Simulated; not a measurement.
# PS₂ (doublet): one geometry, many settings at distance S1–P2 = 5.270 Å

What do other methods and options give for PS₂ (doublet) at this geometry, and how long do they take?

Computed with an electronic-structure code, Gaussian basis. Level: the settings change from run to run.

40 further runs of the same task are left out: 4 for a known fault of the program, 30 that didn't finish, 6 set aside as unsound or not needed.

### 1 The system

The geometry derives from a PBE0/def2-TZVP stationary point (not a proven minimum). One bond is set to the value named and the two fragments are kept rigid.

3 atoms, charge 0, spin multiplicity 2.

Atoms are counted from 1 here; the program's logs count them from 0.

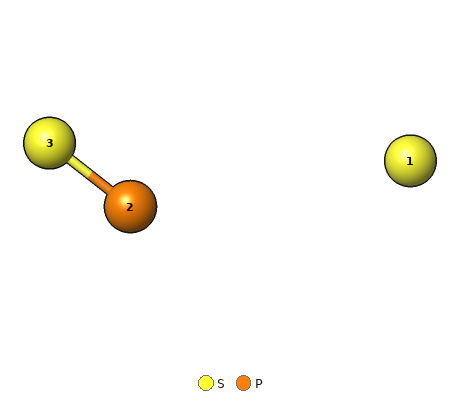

The structure; sulfur yellow, phosphorus orange; atoms are numbered from 1 in the order of the file.

### 2 CASSCF(1,4)/STO-3G

The input, in.yaml:

```yaml
crystal:
  periodic: [false, false, false]
  atoms:
    - {symbol: S, position_ang: [0.000000, -1.144181, 3.789201]}
    - {symbol: P, position_ang: [0.000000, 0.972477, -1.037046]}
    - {symbol: S, position_ang: [0.000000, 0.204799, -2.787448]}
basis:
  gaussian: {orbitals: STO-3G, point_charges: [{charge: -1.00, position_ang: [3.085, 0.331, 0.002]}]}
magnetization: {spin_polarized: false, initial_magnetization: 1}
correlation: {active_space: {window: {electrons: 1, orbitals: 4}, states: [{multiplicity: 2, weights: [1, 1, 1]}]}}
output: {forces: true}
```

Started as:

```sh
$ dft run in.yaml --threads 1 --pin off --events-out ev --progress --plain --max-ram 2393MiB
```

Log:

```text
Functional definition: HF
  name "HF"
  cite "Fock, Z. Phys. 61, 126 (1930) doi:10.1007/BF01340294"
  parent pbe
  exchange = exact_x
  correlation = 0
424 factors; integrals over basis functions are off by at most 2.8e-8 eV
mean field evaluation 1: about -30551.7170 eV, gradient 2.8e1 eV
mean field evaluation 2: about -30551.7223 eV, gradient 2.8e1 eV
mean field evaluation 4: about -30527.6857 eV, gradient 1.0e1 eV
mean field evaluation 8: about -30557.7018 eV, gradient 4.9e-1 eV
mean field evaluation 16: about -30557.7554 eV, gradient 3.4e-5 eV
mean field evaluation 32: about -30557.7549 eV, gradient 4.9e-2 eV
mean field evaluation 64: about -30555.7647 eV, gradient 1.1e1 eV
mean field evaluation 96: about -30560.4987 eV, gradient 1.1e0 eV
mean field evaluation 128: about -30559.8724 eV, gradient 4.6e0 eV
mean field evaluation 160: about -30560.4766 eV, gradient 5.8e-1 eV
mean field evaluation 192: about -30560.5234 eV, gradient 3.2e-2 eV
mean field evaluation 224: about -30560.3971 eV, gradient 2.9e-6 eV
mean field -30560.52346110 eV, -1123.0785225287 hartree, gradient 2.6e-6 eV, S^2 0.750000; 22 other end points of the search recorded, 0 dependent functions left out
reference -30560.52346110 eV, -1123.0785225287 hartree; 24, 23 occupied and 3, 4 virtual orbitals, 424 factors
state -30560.47172935 eV, -1123.0766214220 hartree
state -30560.26484104 eV, -1123.0690184166 hartree
state -30555.01325715 eV, -1122.8760262684 hartree
the calculation of the forces begins
Total energy: -30558.58327585 eV, -1123.0072220357 hartree
Atom 0 at     0.000000    -1.144181     3.789201 Å, force    -0.080417     0.017738    -0.048862 eV/Å
Atom 1 at     0.000000     0.972477    -1.037046 Å, force     0.484526    -1.307029    -2.365225 eV/Å
Atom 2 at     0.000000     0.204799    -2.787448 Å, force     0.058736     1.152491     2.729108 eV/Å
Dipole moment:     0.092256     0.738853    -1.476100 e Å
```

It took 3 s on 1 thread of Arm Neoverse V1, shared host.

From the report: 4 determinants; active occupations (of the averaged states) 0.33, 0.33, 0.33, 0.00.

### 3 BCCD(T) on UHF/def2-SVP

The input, in.yaml:

```yaml
crystal:
  periodic: [false, false, false]
  atoms:
    - {symbol: S, position_ang: [0.000000, -1.144181, 3.789201]}
    - {symbol: P, position_ang: [0.000000, 0.972477, -1.037046]}
    - {symbol: S, position_ang: [0.000000, 0.204799, -2.787448]}
basis:
  gaussian: {orbitals: def2-SVP}
magnetization: {spin_polarized: true, initial_magnetization: 1}
hamiltonian: {pseudopotentials: {relativity: none}}
correlation: {method: bccd_t, electrons: valence}
accuracy: high
output: {forces: true}
```

Launched as before.

Log, cut to the lines that bear on the results:

```text
Functional definition: HF
  name "HF"
  cite "Fock, Z. Phys. 61, 126 (1930) doi:10.1007/BF01340294"
  parent pbe
[...]
839 factors; integrals over basis functions are off by at most 3.8e-9 eV
[...]
mean field -30895.49364511 eV, -1135.3884497402 hartree, gradient 1.6e-10 eV, S^2 2.124253; 22 other end points of the search recorded, 0 dependent functions left out
determinant -30895.49364511 eV, -1135.3884497402 hartree, with singles and doubles -30904.76543479 eV, -1135.7291817263 hartree
determinant -30895.49044817 eV, -1135.3883322546 hartree, with singles and doubles -30904.76196958 eV, -1135.7290543820 hartree
determinant -30895.48966131 eV, -1135.3883033380 hartree, with singles and doubles -30904.76118079 eV, -1135.7290253945 hartree
determinant -30895.48728580 eV, -1135.3882160396 hartree, with singles and doubles -30904.75824969 eV, -1135.7289176787 hartree
[...]
15 core orbitals not correlated: weight in the atoms' cores, before any rotation towards them, 1.000 or more for the frozen orbitals, at most 0.000 for the correlated occupied ones
reference -30895.49364511 eV, -1135.3884497402 hartree; 9, 8 occupied and 30, 31 virtual orbitals, 839 factors
second order -7.70320563 eV of doubles, -0.00000000 eV of singles
cycle   1  -9.25260800 eV  change    3.0e-2 eV  update   4.6e-2
[...]
cycle  47  -9.25719427 eV  change   7.4e-10 eV  update   1.5e-9
perturbative correction -0.37994167 eV, -0.0139625987 hartree
[...]
Total energy: -30905.13078105 eV, -1135.7426079536 hartree
Atom 0 at     0.000000    -1.144181     3.789201 Å, force    -0.000000     0.003553    -0.009946 eV/Å
Atom 1 at     0.000000     0.972477    -1.037046 Å, force     0.000000     0.196100     0.460097 eV/Å
Atom 2 at     0.000000     0.204799    -2.787448 Å, force    -0.000000    -0.199654    -0.450151 eV/Å
Dipole moment:    -0.000000     0.041969     0.109098 e Å
```

Wall time 1.7 min (1 thread of Arm Neoverse V1, shared host); peak memory 0.32 GiB.

From the report: ⟨S²⟩ of the determinant 2.124 (pure doublet: 0.75); correlation -9.6371 eV; largest double amplitude 0.13. The determinant is far from a pure spin state, so its energy mixes those of several spin states (harmless only where they are near-degenerate, as at dissociation).

### 4 HF/def2-SVP

in.yaml, as its differences from that of step 3:

```diff
@@ -9,5 +9,5 @@
 magnetization: {spin_polarized: true, initial_magnetization: 1}
-hamiltonian: {pseudopotentials: {relativity: none}}
-correlation: {method: bccd_t, electrons: valence}
+hamiltonian: {xc: hf}
 accuracy: high
-output: {forces: true}
+scf: {lower_state_search: off}
+output: {orbitals: {seedname: orbitals}}
```

The command is unchanged.

Log:

```text
Functional definition: HF
  name "HF"
  cite "Fock, Z. Phys. 61, 126 (1930) doi:10.1007/BF01340294"
  parent pbe
  exchange = exact_x
  correlation = 0
these checks for a lower state are left out or cut short: stability, starts, cluster_reference, orbital_swaps, neighbouring_geometries, increment
839 factors; integrals over basis functions are off by at most 3.8e-9 eV
mean field evaluation 1: about -30888.0704 eV, gradient 1.6e1 eV
mean field evaluation 2: about -30888.0762 eV, gradient 1.6e1 eV
mean field evaluation 4: about -30889.0834 eV, gradient 1.1e1 eV
mean field evaluation 8: about -30889.2931 eV, gradient 1.8e1 eV
mean field evaluation 16: about -30895.4674 eV, gradient 1.1e0 eV
mean field -30895.48966131 eV, -1135.3883033380 hartree, gradient 4.0e-8 eV, S^2 2.128628; 0 other end points of the search recorded, 0 dependent functions left out
reference -30895.48966131 eV, -1135.3883033380 hartree; 24, 23 occupied and 30, 31 virtual orbitals, 839 factors
Total energy: -30895.48966131 eV, -1135.3883033380 hartree
Checks for a lower state left out: stability, starts, cluster_reference, orbital_swaps, neighbouring_geometries, increment
```

It took 0.69 s on 1 thread of Arm Neoverse V1, shared host.

From the report: ⟨S²⟩ of the determinant 2.129 (pure doublet: 0.75). The determinant is far from a pure spin state, so its energy mixes those of several spin states (harmless only where they are near-degenerate, as at dissociation).

### 5 BCCD/cc-pVDZ

The input, in.yaml:

```yaml
crystal:
  periodic: [false, false, false]
  atoms:
    - {symbol: S, position_ang: [0.000000, -1.144181, 3.789201]}
    - {symbol: P, position_ang: [0.000000, 0.972477, -1.037046]}
    - {symbol: S, position_ang: [0.000000, 0.204799, -2.787448]}
basis:
  gaussian: {orbitals: cc-pVDZ}
magnetization: {spin_polarized: false, initial_magnetization: 1}
hamiltonian: {xc: {name: PBE0}}
correlation: {method: bccd, electrons: outside_noble_gas}
```

Launched as before.

Log, cut to the lines that bear on the results:

```text
Functional definition: PBE0
  name "PBE0"
  cite "Adamo & Barone, J. Chem. Phys. 110, 6158 (1999) doi:10.1063/1.478522"
  cite "Perdew, Burke & Ernzerhof, Phys. Rev. Lett. 77, 3865 (1996) doi:10.1103/PhysRevLett.77.3865"
  parent pbe
[...]
578 factors; integrals over basis functions are off by at most 8.9e-4 eV
[...]
mean field -30943.97476284 eV, -1137.1700979551 hartree, gradient 7.4e-10 eV, S^2 0.750000; 8 other end points of the search recorded, 0 dependent functions left out
[...]
unrestricted determinant -30905.55886862 eV, -1135.7583398817 hartree, S^2 2.1030
15 core orbitals not correlated: weight in the atoms' cores, before any rotation towards them, 1.000 or more for the frozen orbitals, at most 0.000 for the correlated occupied ones
reference -30900.90883943 eV, -1135.5874544608 hartree; 9, 8 occupied and 30, 31 virtual orbitals, 578 factors
second order -12.52565972 eV of doubles, -0.48240356 eV of singles
cycle   1  -10.67320912 eV  change    -2.2e0 eV  update   1.5e-1
[...]
cycle  38  -13.96717884 eV  change   -6.3e-6 eV  update   5.1e-6
WARN: these amplitudes may be one of several solutions (largest doubles amplitude 0.13, level shift 8.46 eV)
Total energy: -30914.87601828 eV, -1136.1007388160 hartree
```

It took 41 s on 1 thread of Arm Neoverse V1, shared host.

From the report: correlation -13.9672 eV; largest double amplitude 0.13. The report flags that the cluster equations may have other roots.

### 6 CCSD(T) on ROHF/def2-SVP

in.yaml, as its differences from that of step 5:

```diff
@@ -7,5 +7,4 @@
 basis:
-  gaussian: {orbitals: cc-pVDZ}
+  gaussian: {orbitals: def2-SVP}
 magnetization: {spin_polarized: false, initial_magnetization: 1}
-hamiltonian: {xc: {name: PBE0}}
-correlation: {method: bccd, electrons: outside_noble_gas}
+correlation: {method: ccsd_t, electrons: outside_noble_gas}
```

Same command.

Log, cut to the lines that bear on the results:

```text
Functional definition: HF
  name "HF"
  cite "Fock, Z. Phys. 61, 126 (1930) doi:10.1007/BF01340294"
  parent pbe
[...]
480 factors; integrals over basis functions are off by at most 7.7e-4 eV
[...]
mean field -30892.95851758 eV, -1135.2952855218 hartree, gradient 5.3e-10 eV, S^2 0.750000; 30 other end points of the search recorded, 0 dependent functions left out
[...]
determinant -30892.95851758 eV, -1135.2952855218 hartree, with singles and doubles -30903.16100638 eV, -1135.6702200695 hartree
determinant -30892.95741169 eV, -1135.2952448809 hartree, with singles and doubles -30903.15977344 eV, -1135.6701747600 hartree
determinant -30892.95602083 eV, -1135.2951937680 hartree, with singles and doubles -30903.15946777 eV, -1135.6701635269 hartree
determinant -30892.95142969 eV, -1135.2950250464 hartree, with singles and doubles -30903.15578394 eV, -1135.6700281484 hartree
[...]
determinant -30892.93805028 eV, -1135.2945333622 hartree, with singles and doubles -30903.20108024 eV, -1135.6716927569 hartree
determinant -30891.09876290 eV, -1135.2269407977 hartree, with singles and doubles -30904.75770477 eV, -1135.7288976532 hartree
unrestricted determinant -30895.49356839 eV, -1135.3884469205 hartree, S^2 2.1243
15 core orbitals not correlated: weight in the atoms' cores, before any rotation towards them, 1.000 or more for the frozen orbitals, at most 0.000 for the correlated occupied ones
reference -30891.09876290 eV, -1135.2269407977 hartree; 9, 8 occupied and 30, 31 virtual orbitals, 480 factors
second order -11.70539176 eV of doubles, -0.08556260 eV of singles
cycle   1  -13.65894172 eV  change    1.5e-7 eV  update   1.3e-6
cycle   2  -13.65894028 eV  change    1.4e-6 eV  update   9.9e-7
perturbative correction -0.49009880 eV, -0.0180107987 hartree
WARN: these amplitudes may be one of several solutions (largest doubles amplitude 0.13, level shift 7.83 eV)
Total energy: -30905.24780198 eV, -1135.7469083933 hartree
```

It took 76 s on 1 thread of Arm Neoverse V1, shared host.

From the report: correlation -14.1490 eV; T1 0.278; largest double amplitude 0.13. The report flags that the cluster equations may have other roots.

### 7 CCSD(T) on UHF/6-31G

The input, in.yaml:

```yaml
crystal:
  periodic: [false, false, false]
  atoms:
    - {symbol: S, position_ang: [0.000000, -1.144181, 3.789201]}
    - {symbol: P, position_ang: [0.000000, 0.972477, -1.037046]}
    - {symbol: S, position_ang: [0.000000, 0.204799, -2.787448]}
basis:
  gaussian: {orbitals: 6-31G}
magnetization: {spin_polarized: true, initial_magnetization: 1}
correlation: {method: ccsd_t, electrons: all}
scf: {lower_state_search: light}
```

Same command.

Log, cut to the lines that bear on the results:

```text
Functional definition: HF
  name "HF"
  cite "Fock, Z. Phys. 61, 126 (1930) doi:10.1007/BF01340294"
  parent pbe
[...]
424 factors; integrals over basis functions are off by at most 2.1e-4 eV
[...]
mean field -30901.79981063 eV, -1135.6201970486 hartree, gradient 1.4e-6 eV, S^2 2.187343; 22 other end points of the search recorded, 0 dependent functions left out
determinant -30901.79981063 eV, -1135.6201970486 hartree, with singles and doubles -30905.70077005 eV, -1135.7635546629 hartree
determinant -30901.79615909 eV, -1135.6200628568 hartree, with singles and doubles -30905.69724868 eV, -1135.7634252551 hartree
determinant -30901.79554592 eV, -1135.6200403231 hartree, with singles and doubles -30905.69383979 eV, -1135.7632999808 hartree
determinant -30901.79545095 eV, -1135.6200368332 hartree, with singles and doubles -30905.69340070 eV, -1135.7632838444 hartree
[...]
determinant -30901.79554592 eV, -1135.6200403231 hartree, with singles and doubles -30905.70426096 eV, -1135.7636829514 hartree
determinant -30901.79545095 eV, -1135.6200368332 hartree, with singles and doubles -30905.70355629 eV, -1135.7636570554 hartree
determinant -30901.79507949 eV, -1135.6200231821 hartree, with singles and doubles -30905.70613937 eV, -1135.7637519818 hartree
determinant -30901.79336585 eV, -1135.6199602070 hartree, with singles and doubles -30905.70244577 eV, -1135.7636162445 hartree
determinant -30901.79325170 eV, -1135.6199560120 hartree, with singles and doubles -30905.70273964 eV, -1135.7636270439 hartree
reference -30901.79981063 eV, -1135.6201970486 hartree; 24, 23 occupied and 15, 16 virtual orbitals, 424 factors
second order -2.93847811 eV of doubles, -0.00000000 eV of singles
cycle   1  -3.91067311 eV  change    5.3e-6 eV  update   6.3e-6
perturbative correction -0.09679857 eV, -0.0035572817 hartree
Total energy: -30905.80728231 eV, -1135.7674689162 hartree
```

Run time: 1.7 min. Hardware: 1 thread of Arm Neoverse V1, shared host.

From the report: ⟨S²⟩ of the determinant 2.187 (pure doublet: 0.75); correlation -4.0075 eV; T1 0.043; largest double amplitude 0.19. The determinant is far from a pure spin state, so its energy mixes those of several spin states (harmless only where they are near-degenerate, as at dissociation).

### 8 All runs side by side

 † marks a result that the program doubts.

```
                                                             level         correlated  functions  energy (eV)     time
CASSCF(1,4)/STO-3G (mean of several states, beside a point charge)                            27  -30558.5833      3 s
                                           BCCD(T) on UHF/def2-SVP            valence         54  -30905.1308  1.7 min
                                                       HF/def2-SVP                            54  -30895.4897   0.69 s
                                 BCCD/cc-pVDZ (on PBE0 orbitals) †  outside noble gas         54  -30914.8760     41 s
                                        CCSD(T) on ROHF/def2-SVP †  outside noble gas         54  -30905.2478     76 s
                                              CCSD(T) on UHF/6-31G                all         39  -30905.8073  1.7 min
```

### 9 Outcome

| quantity | value |
| --- | --- |
| runs | 6 |
| quickest | HF/def2-SVP, 0.69 s |
| slowest | BCCD(T) on UHF/def2-SVP, 1.7 min |

**Reading.** Total energies in different bases, with other cores or another treatment of relativity can't be set against each other. BCCD(T) on UHF/def2-SVP took 149 times as long as HF/def2-SVP; the jobs differ in more than the method.
